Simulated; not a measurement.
# C3H8AlF2N: trial inputs and their diagnosis

3 inputs were typed for C3H8AlF2N. Each is run as it stands; the log then has to tell whether the result can be used.

Computed with an electronic-structure code, Gaussian basis. Level: the settings change from run to run.

## 1. The geometry

An earlier PBE0-D4 in a triple-zeta def2 set relaxation fixed the geometry.

SMILES `CC(C)[NH][Al]([F])[F]`, 15 atoms, charge 0, spin multiplicity 1.

Atoms are counted from 1 here; the program's logs count them from 0.

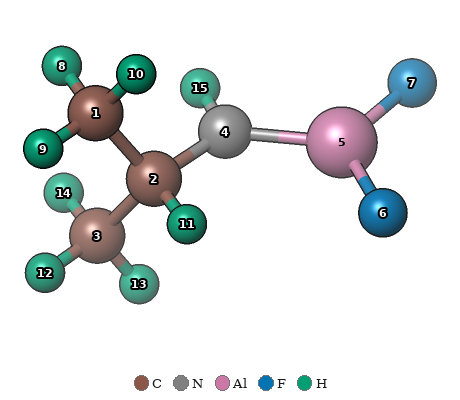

The structure; carbon brown, nitrogen grey, aluminium pink, fluorine blue, hydrogen teal; atoms are numbered from 1 in the order of the file.

## 2. Try 1

File in.yaml:

```yaml
crystal:
  periodic: [false, false, false]
  atoms:
    - {symbol: C, position_ang: [-0.587930, -0.351036, 1.561321]}
    - {symbol: C, position_ang: [0.263125, -0.098523, 0.325558]}
    - {symbol: C, position_ang: [1.051586, -1.340334, -0.063431]}
    - {symbol: N, position_ang: [-0.550568, 0.377451, -0.785895]}
    - {symbol: Al, position_ang: [-0.452380, 1.912016, -1.614294]}
    - {symbol: F, position_ang: [0.663399, 3.027513, -1.160194]}
    - {symbol: F, position_ang: [-1.463489, 2.272013, -2.855759]}
    - {symbol: H, position_ang: [-1.326970, -1.133806, 1.361637]}
    - {symbol: H, position_ang: [0.025473, -0.678627, 2.404390]}
    - {symbol: H, position_ang: [-1.125114, 0.552929, 1.854522]}
    - {symbol: H, position_ang: [0.978207, 0.697901, 0.562248]}
    - {symbol: H, position_ang: [1.685614, -1.680545, 0.759115]}
    - {symbol: H, position_ang: [1.685113, -1.142768, -0.930203]}
    - {symbol: H, position_ang: [0.371213, -2.158495, -0.321341]}
    - {symbol: H, position_ang: [-1.239078, -0.306389, -1.068475]}
basis:
  gaussian: {orbitals: "6-311G**"}
hamiltonian: {xc: {name: PBE-QIDH}}
```

On the command line:

```console
$ dft run in.yaml --threads 4 --pin off --events-out ev --progress --plain --max-ram 11315MiB
```

Output:

```text
Error: <dir> can't be read: No such file or directory (os error 2)
```

Run time: 0.05 s. Hardware: 4 threads of Arm Neoverse V1, shared host.

**Diagnosis.** The run ended at the input check. It says: «<dir> can't be read: No such file or directory (os error 2)» The basis set isn't in the library under that name. Fix: name a listed orbital basis.

## 3. Try 2

File in.yaml:

```yaml
crystal:
  periodic: [false, false, false]
  atoms:
    - {symbol: C, position_ang: [-0.626048, -0.239949, 1.785751]}
    - {symbol: C, position_ang: [0.154957, -0.261215, 0.127440]}
    - {symbol: C, position_ang: [1.143537, -1.548710, -0.030005]}
    - {symbol: N, position_ang: [-0.803494, 0.543830, -0.735926]}
    - {symbol: Al, position_ang: [-0.416259, 2.112892, -1.745507]}
    - {symbol: F, position_ang: [0.645078, 3.456933, -1.255614]}
    - {symbol: F, position_ang: [-1.633604, 2.633755, -3.261531]}
    - {symbol: H, position_ang: [-1.439981, -1.214458, 1.833440]}
    - {symbol: H, position_ang: [-0.033706, -0.776770, 2.804112]}
    - {symbol: H, position_ang: [-1.413356, 0.501426, 2.189372]}
    - {symbol: H, position_ang: [1.004514, 0.656145, 0.655098]}
    - {symbol: H, position_ang: [2.122547, -1.952101, 0.775012]}
    - {symbol: H, position_ang: [1.894527, -1.235941, -1.158625]}
    - {symbol: H, position_ang: [0.546150, -2.172131, -0.230247]}
    - {symbol: H, position_ang: [-1.350749, -0.396696, -1.087547]}
basis:
  gaussian: {orbitals: x2c-TZVPPall, fitting: {mean_field: def2-universal-jkfit}, final_grid: {core_spheres: 8, valence_spheres: 7, degree: 23}}
hamiltonian: {xc: {name: BHLYP}}
relax: {f_tol: 0.0001, max_steps: 2}
output: {forces: true}
```

The command is unchanged.

Output:

```text
Functional definition: BHLYP
  name "BHLYP"
  cite "Becke, J. Chem. Phys. 98, 1372 (1993) doi:10.1063/1.464304"
  cite "Becke, Phys. Rev. A 38, 3098 (1988) doi:10.1103/PhysRevA.38.3098"
  cite "Lee, Yang & Parr, Phys. Rev. B 37, 785 (1988) doi:10.1103/PhysRevB.37.785"
  parameter a = 0.5
  exchange = (1 - a)*b88_x + a*exact_x
  correlation = lyp_c
728 factors; integrals over basis functions are off by at most 1.7e0 eV
mean field evaluation 1: about -16764.7702 eV, gradient 7.4e1 eV
mean field evaluation 2: about -16757.9475 eV, gradient 9.9e1 eV
mean field evaluation 4: about -16775.8513 eV, gradient 3.9e0 eV
mean field evaluation 8: about -16775.8840 eV, gradient 7.6e-2 eV
mean field evaluation 16: about -16775.8840 eV, gradient 6.2e-5 eV
mean field -16775.88398002 eV, -616.5023651633 hartree, gradient 6.2e-5 eV, S^2 0.000000; 0 other end points of the search recorded, 0 dependent functions left out
the calculation of the forces begins
reference -16775.88418127 eV, -616.5023725591 hartree; 32, 32 occupied and 308, 308 virtual orbitals, 728 factors
relax step   1: F+E_penalty+E_count = -16775.88398002 eV  Δ(F+E_penalty+E_count) = +0.000e0 eV  max|allowed force component| = 1.045e1 eV/Å  Δτ_max = 0.0000 Å  (29 SCF iters, accepted)
these checks for a lower state are left out or cut short: starts, cluster_reference, orbital_swaps, neighbouring_geometries, increment
728 factors; integrals over basis functions are off by at most 1.7e0 eV
mean field -16782.10683831 eV, -616.7310509872 hartree, gradient 4.0e-5 eV, S^2 0.000000; 0 other end points of the search recorded, 0 dependent functions left out
the calculation of the forces begins
reference -16782.10703451 eV, -616.7310581975 hartree; 32, 32 occupied and 308, 308 virtual orbitals, 728 factors
relax step   2: F+E_penalty+E_count = -16782.10683831 eV  Δ(F+E_penalty+E_count) = -6.223e0 eV  max|allowed force component| = 3.486e0 eV/Å  Δτ_max = 0.1947 Å  (32 SCF iters, accepted)
Error: geometry relaxation did not converge after 2 steps: max|allowed force component| = 3.49e0 eV/Å (threshold 1.0e-4). Raise `relax.max_steps` over both its present limit and 2, loosen `relax.f_tol`, or start from a geometry closer to equilibrium. Where this run's directory can be resumed (`checkpoint.write`), a resume goes on for up to `relax.max_steps` more
```

Wall time 9 s (4 threads of Arm Neoverse V1, shared host).

**Diagnosis.** It stopped unconverged. The relaxation is allowed too few steps for its threshold. The start was also shaken off the relaxed geometry, so there is far to go. Its coordinates are also moved off the relaxed structure (shortest distance 0.89 Å, against 1.01 Å), and have to be restored too. Cure: raise relax.max_steps.

## 4. Try 3

File in.yaml:

```yaml
crystal:
  periodic: [false, false, false]
  atoms:
    - {symbol: C, position_ang: [-0.352758, -0.210622, 0.936793]}
    - {symbol: C, position_ang: [0.184188, -0.068966, 0.227891]}
    - {symbol: C, position_ang: [0.736110, -0.938233, -0.044402]}
    - {symbol: N, position_ang: [-0.385398, 0.264216, -0.471537]}
    - {symbol: Al, position_ang: [-0.271428, 1.338411, -1.130006]}
    - {symbol: F, position_ang: [0.464379, 1.816508, -0.696116]}
    - {symbol: F, position_ang: [-1.024443, 1.363208, -1.999031]}
    - {symbol: H, position_ang: [-0.928879, -0.793664, 0.953146]}
    - {symbol: H, position_ang: [0.015284, -0.407176, 1.683073]}
    - {symbol: H, position_ang: [-0.675068, 0.331757, 1.298165]}
    - {symbol: H, position_ang: [0.586924, 0.418741, 0.393573]}
    - {symbol: H, position_ang: [1.011369, -1.176381, 0.531381]}
    - {symbol: H, position_ang: [1.011068, -0.799937, -0.651142]}
    - {symbol: H, position_ang: [0.259849, -1.295097, -0.192805]}
    - {symbol: H, position_ang: [-0.867355, -0.183833, -0.747932]}
basis:
  gaussian: {orbitals: cc-pVDZ}
magnetization: {spin_polarized: true, initial_magnetization: 0}
hamiltonian: {xc: {name: revPBE0}}
scf: {lower_state_search: full}
```

Launched as before.

Output (excerpt; [...] marks lines left out):

```text
Functional definition: revPBE0
  name "revPBE0"
  cite "Zhang & Yang, Phys. Rev. Lett. 80, 890 (1998) doi:10.1103/PhysRevLett.80.890"
  cite "Adamo & Barone, J. Chem. Phys. 110, 6158 (1999) doi:10.1063/1.478522"
  cite "Perdew, Burke & Ernzerhof, Phys. Rev. Lett. 77, 3865 (1996) doi:10.1103/PhysRevLett.77.3865"
[...]
1316 factors; integrals over basis functions are off by at most 2.5e-4 eV
[...]
mean field -16610.99049754 eV, -610.4426414509 hartree, gradient 3.8e-5 eV, S^2 0.000000; 2 other end points of the search recorded, 0 dependent functions left out
reference -16610.99054017 eV, -610.4426430174 hartree; 32, 32 occupied and 110, 110 virtual orbitals, 1316 factors
Total energy: -16610.99054017 eV, -610.4426430174 hartree
```

Wall time 7 s (4 threads of Arm Neoverse V1, shared host); peak memory 0.71 GiB.

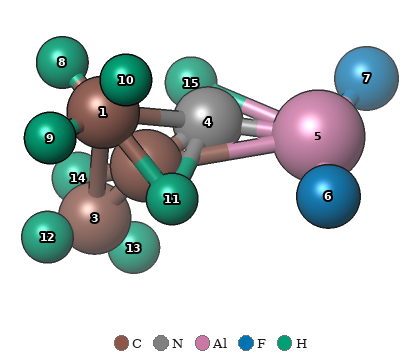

The geometry of this input.

What is wrong: The run converged, but a converged run isn't a right one. The geometry is squeezed well below its size. The shortest distance is 0.61 Å (C3–H14), against 1.01 Å in the relaxed molecule. Its energy is no property of the relaxed molecule. To mend it, use the relaxed coordinates.

## 5. Summary

| try | level | ended | cause | time |
| --- | --- | --- | --- | --- |
| 1 | PBE-QIDH/6-311G** | refused | the basis set isn't in the library under that name | 0.05 s |
| 2 | BHLYP/x2c-TZVPPall | not converged | the relaxation is allowed too few steps for its threshold | 9 s |
| 3 | revPBE0/cc-pVDZ | converged | the geometry is squeezed well below its size | 7 s |

**Reading.** 1 refused, 1 not converged, 1 converged. A refusal costs next to no computing time. The dangerous case is the input that converges on a wrong geometry, charge, spin, basis or grid: often only a look at the input shows it.
